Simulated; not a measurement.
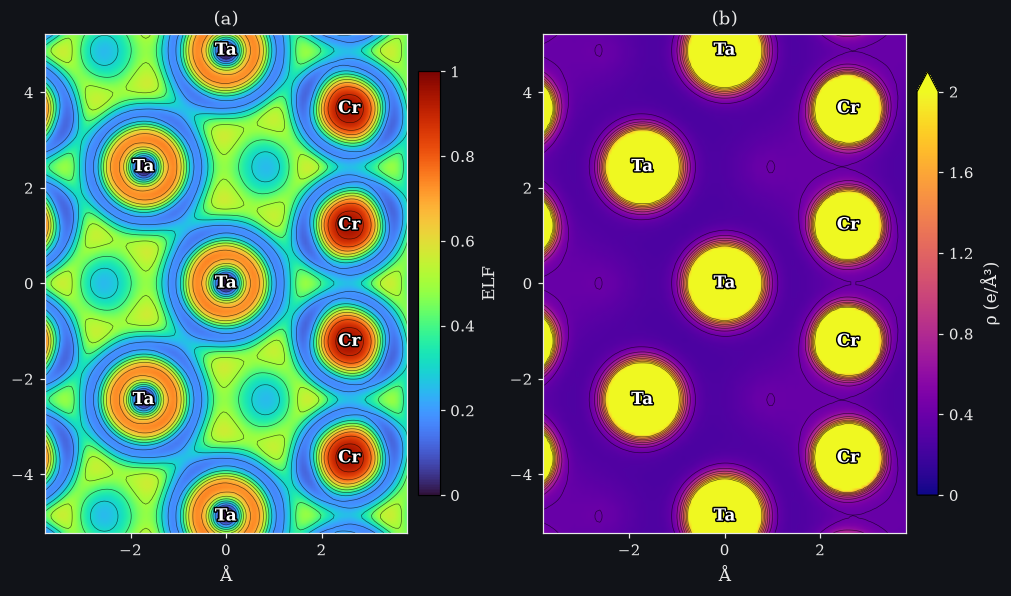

*TaCr$_{2}$. (a) electron localisation function; (b) valence pseudo-density on the (101) plane of the conventional cell.*

Space group Fd-3m; a structure from a database of computed crystals, not necessarily the ambient phase; computed pressure about 4 GPa in this cell; the program warned that a starting moment wasn't kept; spin-polarised, but the moments vanished.

The calculation used Kohn-Sham DFT of a periodic cell, PBE, built-in PAW.

Core electrons are frozen (PAW), and the valence fields are smoothed inside the atomic spheres.

Input file:

```
crystal:
  lattice:
    - [0.0, 3.4489565263, 3.4489565263]
    - [3.4489565263, 0.0, 3.4489565263]
    - [3.4489565263, 3.4489565263, 0.0]
  atoms:
    - { symbol: Ta, position: [0.0, 0.0, 0.0] }
    - { symbol: Ta, position: [0.25, 0.25, 0.25] }
    - { symbol: Cr, position: [0.125, 0.625, 0.625], spin: 3.0 }
    - { symbol: Cr, position: [0.625, 0.625, 0.625], spin: 3.0 }
    - { symbol: Cr, position: [0.625, 0.125, 0.625], spin: 3.0 }
    - { symbol: Cr, position: [0.625, 0.625, 0.125], spin: 3.0 }
hamiltonian:
  xc: pbe
  pseudopotentials: { kind: paw }
magnetization:
  spin_polarized: true
kpoints:
  mp_grid: { grid: [7, 7, 7] }
scf:
  occupations: { method: fermi_dirac, width: 0.05 }
output:
  forces: true
  stress: true
  eigenvalues: true
  write_density: true
  write_potential: true
  elf: true
  volumetric_format: npy
```

Launched as:

```sh
dft run input.yaml --threads 2 --pin off --max-ram 5120MiB --backend cpu --events-out ev --progress --plain --runs-dir out
```

Below, planes, directions and counts refer to the conventional cell (a = 6.90 Å, b = 6.90 Å, c = 6.90 Å, α = 90.00°, β = 90.00°, γ = 90.00°).

What do the fields say about this system?

Answer. The section cuts through Ta and Cr sites. Cr–Cr (2.44 Å): the density is about 0.4 e/Å³ at the midpoint; the ELF is about 0.25 at the midpoint: no localised pair shows between them. Ta–Cr (2.86 Å): ρ at the midpoint is about 0.28 e/Å³; the ELF is about 0.30 at the midpoint. Ta–Ta (2.99 Å): ρ at the midpoint is about 0.25 e/Å³; the ELF is about 0.25 at the midpoint (no localised pair shows between them). Between the atoms the lowest density in this plane is 0.25 e/Å³. The features right at Ta and Cr lie inside the PAW spheres, where the map follows smoothed inner orbitals and isn't to be read closely.

Does the calculation give a band gap?

Answer. It is metallic or semimetallic at this level of theory: no gap opens.

Timing: the PBE single point behind this (6 atoms in its input) took 9.8 s (wall time) on 2 threads of Arm Neoverse V2, with a peak memory of 0.49 GiB. The host was shared with other jobs. The program was a development build.
